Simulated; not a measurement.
# V_B (−2) in a 64-atom cell of BP (F-43m), part 2 of 2

Aim: the structure, spin and electronic states of V_B in BP (F-43m) with charge −2. The model is a cell of 64 host atoms with 1 B taken out.

Plane-wave PAW DFT, r2SCAN; relaxation and single points of a defect supercell at fixed charge in a uniform background.

So far: Set-up; Relaxing the atoms, r2SCAN.

## (2) Relaxing the atoms, r2SCAN (continued)

Level of this step: plane-wave PAW DFT, r2SCAN; relaxation of all atoms of a defect supercell at fixed charge in a uniform background; PAW set soft_1.

Relaxation path:

| step | energy less that of the first step (eV) | largest force component (eV/Å) |
| --- | --- | --- |
| 1 | 0.0000 | 1.8701 |
| 2 | -1.4049 | 1.0750 |
| 3 | -1.7576 | 0.5636 |
| 4 | -1.8273 | 0.2502 |
| 5 | -1.8111 | 0.4206 |
| 6 | -1.8451 | 0.0122 |
| 7 | -1.8452 | 0.0073 |

Relaxation step 5 was tried and not accepted.

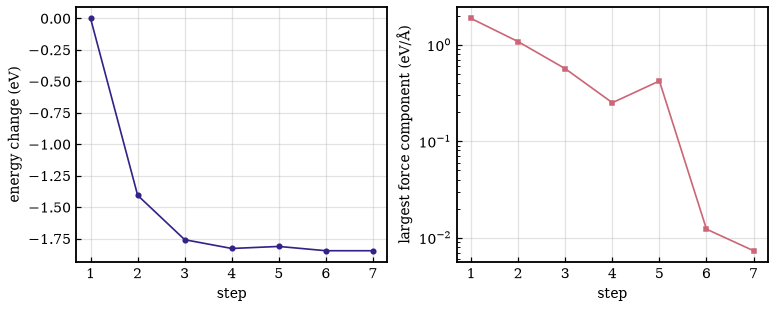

Energy and largest force along the relaxation.

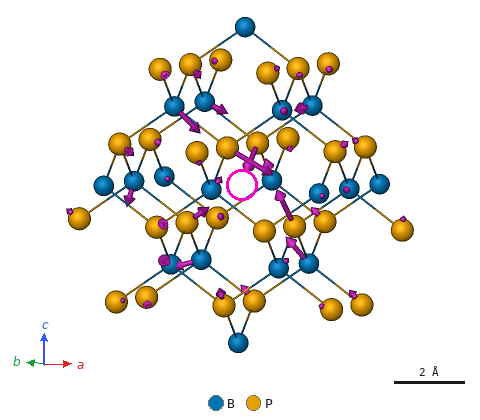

Displacements in the relaxation from the typed sites near the centre, exaggerated, the mean shift taken out; the longest in the cell stands for 0.07 Å. A ring marks the centre wherever it is empty.

The atoms that moved most (Å, from the sites as typed, ahead of the random displacement, the mean shift of all atoms taken out):

| atom | dx | dy | dz | length |
| --- | --- | --- | --- | --- |
| P16 | 0.060 | -0.037 | 0.022 | 0.074 |
| P38 | -0.040 | 0.051 | 0.021 | 0.068 |
| P60 | -0.039 | -0.037 | 0.039 | 0.066 |
| B51 | -0.037 | 0.035 | 0.003 | 0.051 |
| B27 | 0.036 | -0.035 | 0.006 | 0.051 |
| B19 | 0.006 | 0.005 | -0.037 | 0.038 |
| B50 | -0.031 | -0.010 | -0.014 | 0.036 |
| P23 | 0.028 | 0.018 | 0.000 | 0.033 |

The largest force component ends at 0.0073 eV/Å, within the tolerance of 0.02 eV/Å. The energy fell by 1.85 eV, counted from the randomly displaced start.

The atoms nearest to the centre after the run:

| atom | distance (Å) |
| --- | --- |
| P60 | 1.895 |
| P38 | 1.924 |
| P16 | 1.925 |
| P23 | 1.938 |
| B51 | 3.154 |
| B27 | 3.160 |
| B59 | 3.186 |
| B57 | 3.190 |
| B58 | 3.195 |
| B19 | 3.202 |
| B34 | 3.206 |
| B12 | 3.206 |
| B44 | 3.208 |
| B28 | 3.217 |
| B42 | 3.218 |
| B50 | 3.223 |

## (3) Single point on the relaxed structure

Defect states can disperse in a cell of this size, so the energy is taken again at a 2×2×2 shifted mesh, on the relaxed structure. This run also reports how far each state near the gap is spread, and the spin density at the nuclei.

The sampling is now a 2×2×2 shifted mesh.

qm2_M1.point/input.yaml

```yaml
crystal:
  checkpoint: "../qm2_M1.relax.run"
  host: checkpoint
total_charge: -2
basis:
  ecutwfc: 500
  xc_grid: 2
hamiltonian:
  xc: r2scan
  pseudopotentials: { kind: paw, paw: { folder: soft_1 } }
kpoints:
  mp_grid: { grid: [2, 2, 2], shift: [0.5, 0.5, 0.5] }
magnetization:
  spin_polarized: true
  initial_magnetization: 1
  spin_locking: { lock_magnetization: hard }
scf:
  occupations: { method: fermi_dirac, width: 0.01 }
  max_iter: 100
output:
  forces: true
  eigenvalues: true
  charged_corrections:
    epsilon: 9.31
    static_epsilon: 9.42
    defect_position: [0.5, 0.5, 0.5]
  eigenstates: { localisation: true }
  populations: true
  efg: {}
checkpoint:
  read: "../qm2_M1.relax.run"
  write: "../qm2_M1.point.run"
  compress: false
  write_wavefunctions: false
  write_every: 100000
```

The run is started by

```sh
> dft run input.yaml --threads 4 --pin off --max-ram 7536MiB --backend cpu --events-out ev --progress --plain --runs-dir out
```

Numbers of over 12 decimals in the logs are rounded to 6 here.

The program printed:

```text
[...]
crystal.checkpoint: the structure is that of <dir>, a `relax` run, at its step 7: its result, under r2scan at a charge of -2 e; 63 atoms read, 0 with a starting moment; crystal.structure_sha256 for this input is
[...]
Crystal: 63 atoms, lattice volume = 746.819 Å³
Basis set: ecut = 500 eV, 18949 PW (Γ), exchange–correlation on 144×144×144 points (8 copies of the dense FFT grid, shifted against one another)
Bands: 191, of which v1, the nominal top of the filled ones, is band 128 counted from 1 (127 counted from 0)
Symmetry: 1 space group operations
[...]
k-points: 4 of 8 (time reversal used)
[...]
Stability of the state it starts from, as read at its close in the collinear treatment: not read, because the mixer in use, unlike msr1, does not test its closes by its own steps (another_mixer); its run was given moments
Starting moments: Σ|m| = 1 μB on 63 of 63 sites; this step starts from the density that it was given
[...]
SCF iter   1: F=—  HF=-29153.774425 eV  |F-HF|=—  |Δ(HF+E_count)|=         —  Δρ=2.43e-3 (↑1.59e-3 ↓2.43e-3)  dr2=1.32e-1  dr2_τ=4.78e-4  dr2_m=8.10e-3  M=1.000 μB ∫|m|=1.134 μB  β_m=1.20  ethr=5.16e-5  ⟨swp⟩=5.6  Hψ=11998  notcnv=0
[...]
spin=Collinear: Kerker preconditioning applied to the charge; magnetization (m = ρ↑ − ρ↓) channel mixes plain (no charge-response kernel on spin).
SCF iter   2: F=—  HF=-29153.812881 eV  |F-HF|=—  |Δ(HF+E_count)|=   3.85e-2  Δρ=2.60e-3 (↑1.35e-3 ↓2.60e-3)  dr2=2.43e-1  dr2_τ=2.71e-4  dr2_m=5.63e-3  M=1.000 μB ∫|m|=1.116 μB  β_m=1.20  ethr=5.16e-5  ⟨swp⟩=3.0  Hψ=3089  notcnv=0  κ⁻¹=1.0e0(r=1)
[...]
SCF iter  23: F=-29153.789356 eV  HF=-29153.789356 eV  |F-HF|=1.13e-10  |Δ(HF+E_count)|=   1.17e-9  Δρ=2.83e-7 (↑2.00e-7 ↓2.83e-7)  dr2=1.76e-9  dr2_τ=8.84e-12  dr2_m=7.11e-11  M=1.000 μB ∫|m|=1.094 μB  ethr=2.05e-12  ⟨swp⟩=3.9  Hψ=3429  notcnv=0
SCF 1 converged in 23 iterations: F = -29153.789356 eV  dr2 = 1.76e-9
[...]
at 1 of the mixer's solves, the last at iteration 3, it left a direction of its history that read negative out of its fit and stepped the other way along it
this state was not tested for a lower state beside it, because the mixer in use, unlike msr1, does not test its closes by its own steps (another_mixer; see scf.mixing.algorithm and scf.lower_state_search)
SCF converged after 23 iterations
Magnetization: 1.0000 μB (128.0000 up, 127.0000 down)
Absolute magnetization: 1.0963 μB (∫|ρ↑−ρ↓|, with the PAW one-centre terms)
[...]
Per-site moments (μB) at R_I (Å): [(0.00130957, 0.810470), (3.6038156971512926e-5, 0.811125), (-1.299117957330716e-5, 0.809842), [... 60 left out ...]
Free energy (F): -29153.789356 eV
[...]
Internal energy: -29153.786511 eV  (E = F + TS)
E sigma→0 (E₀):  -29153.787933 eV
Entropy (-TS):   -0.002845 eV (-0.045 meV/atom)
Fermi energy:    9.864950 (↑ 10.318544, ↓ 9.864950) eV
[...]
--- Forces (eV/Å), atoms counted from 1 ---
  atom   1  B      0.04485339     0.04462516    -0.04055665
  atom   2  B      0.03741598     0.02046695    -0.03273932
  [... 13 atoms left out ...]
  atom  16  P     -0.06204524     0.10916902    -0.23355324
  [... 2 atoms left out ...]
  atom  19  B      0.04505421     0.03589704     0.05819701
  [... 3 atoms left out ...]
  atom  23  P      0.04111712    -0.15131040     0.08320320
  [... 3 atoms left out ...]
  atom  27  B     -0.00483833     0.09206021     0.17569646
  [... 10 atoms left out ...]
  atom  38  P     -0.12996825    -0.27194554    -0.22598724
  [... 12 atoms left out ...]
  atom  51  B      0.11529801    -0.01282291     0.18408026
  [... 5 atoms left out ...]
  atom  57  B     -0.00630068     0.08123621    -0.08534252
  atom  58  B     -0.00426424     0.00340769     0.08041600
  atom  59  B      0.02753340    -0.09040462    -0.04114690
  atom  60  P      0.00868902     0.21920369    -0.08386038
  [... 3 atoms left out ...]
  max |Σ_I F_I| component: 2.79e-3 eV/Å
--- PAW observables at the nuclei: V_zz in 10²¹ V/m², potentials from the cell's mean, atoms counted from 1 ---
  [... 30 lines on atoms farther from the defect left out ...]
  atom  16  P  V_zz =    -4.113976   η = 0.2741   by run symmetry: allowed
            electrostatic potential = -1495.855928 V   contact ρ = 16087.949174 e/Å³   contact ρ_s (e/Å³): all electrons +1.843562, valence +1.743437
  [... 4 lines on atoms farther from the defect left out ...]
  atom  19  B  V_zz =    -0.387289   η = 0.2319   by run symmetry: allowed
[...]
atom  23  P  V_zz =    -7.644935   η = 0.0286   by run symmetry: allowed
[...]
atom  27  B  V_zz =    +0.246669   η = 0.9573   by run symmetry: allowed
[...]
atom  38  P  V_zz =    -3.375328   η = 0.3281   by run symmetry: allowed
[...]
atom  51  B  V_zz =    +0.258356   η = 0.9183   by run symmetry: allowed
[...]
atom  57  B  V_zz =    -0.362708   η = 0.0925   by run symmetry: allowed
[...]
atom  58  B  V_zz =    -0.393577   η = 0.1957   by run symmetry: allowed
[...]
atom  59  B  V_zz =    -0.344163   η = 0.0969   by run symmetry: allowed
[...]
atom  60  P  V_zz =    -6.741684   η = 0.0042   by run symmetry: allowed
[...]
--- Charged-cell corrections in eV (Makov–Payne, q = -2.000 e, ε = 9.310 of the electrons, 9.420 with the ions) ---
[...]
E_corr1          = +0.967383  (monopole, q²α_M/2εL)
  F Makov-Payne    = n/a  (the rows are of the electrons' constant alone; dft place-levels tells what screens the charge)
[...]
--- Band table (eV; the first three rows and the last of 8) ---
[...]
[... further k-points left out ...]
--- Löwdin populations: 63 sites ---
  site symbol       q [e]    m [muB]
     0      B      3.6508     0.0020
     1      B      3.6512    -0.0001
  [... 13 atoms left out ...]
    15      P      4.6293     0.2476
  [... 2 atoms left out ...]
    18      B      3.6443     0.0057
  [... 3 atoms left out ...]
    22      P      4.7217     0.0686
  [... 3 atoms left out ...]
    26      B      3.6290     0.0176
  [... 10 atoms left out ...]
    37      P      4.6121     0.2800
  [... 12 atoms left out ...]
    50      B      3.6303     0.0149
  [... 5 atoms left out ...]
    56      B      3.6412     0.0072
    57      B      3.6462     0.0044
    58      B      3.6409     0.0128
    59      P      4.6989     0.1008
  [... 3 atoms left out ...]
  spilling = 0.008565 (of n_electrons = 255.000000)
```

The job ended after 90 s (4 threads of Intel Xeon 6975P-C (Granite Rapids), shared host; peak memory 4.1 GiB).

Under r2SCAN at a 2×2×2 shifted mesh the largest force component on this structure is 0.27 eV/Å, so it isn't at rest in these settings.

States next to the filling edge at the first k-point, on the run's own zero (eigenstates.tsv). The participation number counts the atoms that a state is spread over, of 63; bands count from 0.

| spin | band | energy (eV) | occupation | participation | largest share on | share |
| --- | --- | --- | --- | --- | --- | --- |
| down | 121 | 7.638 | 1.00 | 46.1 | B1 | 0.05 |
| down | 122 | 7.846 | 1.00 | 54.4 | B50 | 0.03 |
| down | 123 | 8.376 | 1.00 | 52.7 | B41 | 0.03 |
| down | 124 | 8.389 | 1.00 | 53.5 | B25 | 0.03 |
| down | 125 | 9.233 | 1.00 | 6.5 | P60 | 0.37 |
| down | 126 | 9.756 | 1.00 | 8.2 | P23 | 0.31 |
| down | 127 | 10.039 | 0.00 | 8.6 | P38 | 0.25 |
| down | 128 | 10.951 | 0.00 | 59.7 | P47 | 0.02 |
| down | 129 | 10.963 | 0.00 | 59.4 | P30 | 0.02 |
| down | 130 | 11.080 | 0.00 | 57.4 | B1 | 0.03 |
| down | 131 | 11.503 | 0.00 | 61.5 | P6 | 0.02 |
| up | 122 | 7.830 | 1.00 | 54.5 | B50 | 0.03 |
| up | 123 | 8.335 | 1.00 | 51.1 | P38 | 0.03 |
| up | 124 | 8.349 | 1.00 | 51.5 | B41 | 0.03 |
| up | 125 | 9.031 | 1.00 | 6.4 | P60 | 0.37 |
| up | 126 | 9.558 | 1.00 | 10.0 | P38 | 0.25 |
| up | 127 | 9.592 | 1.00 | 8.3 | P23 | 0.30 |
| up | 128 | 10.940 | 0.00 | 59.8 | P47 | 0.02 |
| up | 129 | 10.949 | 0.00 | 59.6 | P56 | 0.02 |
| up | 130 | 11.065 | 0.00 | 57.6 | B1 | 0.03 |
| up | 131 | 11.491 | 0.00 | 61.7 | P8 | 0.02 |
| up | 132 | 11.505 | 0.00 | 60.9 | P7 | 0.02 |

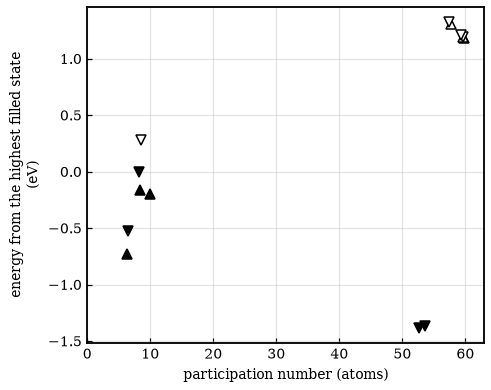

States next to the filling edge at the first k-point: energy against spread. Filled marks are occupied, open marks empty; triangles up and down are the spins.

Valence electrons by atom (Löwdin), nearest atoms first, with the excess over far atoms of the same element, which can also hold differences between inequivalent host sites (the log counts sites from 0):

| atom | distance from the centre (Å) | electrons | excess |
| --- | --- | --- | --- |
| P60 | 1.89 | 4.699 | 0.379 |
| P38 | 1.92 | 4.612 | 0.292 |
| P16 | 1.93 | 4.629 | 0.309 |
| P23 | 1.94 | 4.722 | 0.402 |
| B51 | 3.15 | 3.630 | -0.026 |
| B27 | 3.16 | 3.629 | -0.028 |
| B59 | 3.19 | 3.641 | -0.016 |
| B57 | 3.19 | 3.641 | -0.016 |

The largest moments in the atoms' spheres: P38 0.10, P16 0.09, P60 0.04, P23 0.03, B27 0.02, B17 0.01 μB.

Isotropic hyperfine couplings from the contact spin densities (Fermi contact term with core polarisation, no dipolar part), the largest:

| atom | isotope | distance from the centre (Å) | contact spin density (e/Å³) | A (MHz) |
| --- | --- | --- | --- | --- |
| P38 | 31P | 1.92 | 2.05 | 550.7 |
| P16 | 31P | 1.93 | 1.84 | 494.8 |
| P60 | 31P | 1.89 | 0.721 | 193.5 |
| P23 | 31P | 1.94 | 0.444 | 119.2 |
| P40 | 31P | 4.93 | 0.128 | 34.4 |
| P39 | 31P | 4.94 | 0.114 | 30.6 |
| P14 | 31P | 4.93 | 0.113 | 30.4 |
| P37 | 31P | 4.94 | 0.106 | 28.4 |
| P15 | 31P | 4.95 | 0.0991 | 26.6 |
| P13 | 31P | 4.94 | 0.0952 | 25.6 |

From the caveats of place-levels on the r2SCAN run of this state at a 2×2×2 shifted mesh, each cut to its opening words:

- charge −2 (1 μB): it parts from the run at its places by a charge that spreads by about 2.1 Å along one vector (1.6 Å or more is wide), by its potential at epsilon 9.31, taken [...]
- charge −2 (1 μB): the host's ions (past the first shell or, of a walk that freed a part, those that it held) aren't shown at rest: they stand up to 0.051 Å off their sites, 2.54 [...]
- charge −2 (1 μB): flagged: stability check not made

## (4) Summary of results

- charge: −2
- total moment: 1.00 μB, locked in the input
- energy gained in the first finished relaxation of this state as set up: 1.85 eV, from the randomly displaced start
- largest displacement from the ideal sites: 0.07 Å
- atoms nearest to the centre: P 1.89, P 1.92, P 1.93, P 1.94, B 3.15, B 3.16, B 3.19, B 3.19, B 3.20, B 3.20, B 3.21, B 3.21, B 3.21, B 3.22 Å
- correction by place-levels, image charge and alignment (r2SCAN): 1.14 eV
- states at the filling edge: filled in part

What this shows: At charge −2 the cell relaxes by 1.85 eV from its start (a figure that depends in part on that start) in its first finished relaxation; after the last one (r2SCAN) atoms stand up to 0.07 Å from the ideal sites. place-levels (r2SCAN) holds charge −2 at 1 μB, and puts (−1/−2) at 1.34 eV and (−2/−3) at 1.37 eV (with band filling) above the valence top, with a gap of 1.37 eV. The energy fell by 1.845 eV from the randomly displaced start; against the sites as typed, P16 ends farthest off, by 0.07 Å, once the mean shift is taken out. Against a neutral run at the same places, place-levels reads the difference in charge as wide (2.08 Å where it is widest against the cell, wide from 1.57 Å); the carrier so read can be that of either run. Under r2SCAN at a 2×2×2 shifted mesh, some levels at the filling edge are filled in part, under a smearing of 0.01 eV. Limits: r2SCAN makes the gap too small and tends to spread out bound carriers; force components of up to 0.27 eV/Å remain in a run at the final settings.

[Logs are printed without paths, hosts, clocks, repeated set-up lines and the standing remarks that a program may print on its own settings, such as how far it seeks lower states.]

[Hosts, paths, dates, database ids (printed as entryN), source tags and the programs' standing remarks are cut or masked in the printed files.]

[A defect's name tells the site on which it was built; relaxed atoms can leave that site.]

[For some hosts the program warned that the k-mesh of the response run may be too coarse for force constants and the static dielectric constant; such warnings are not shown here.]
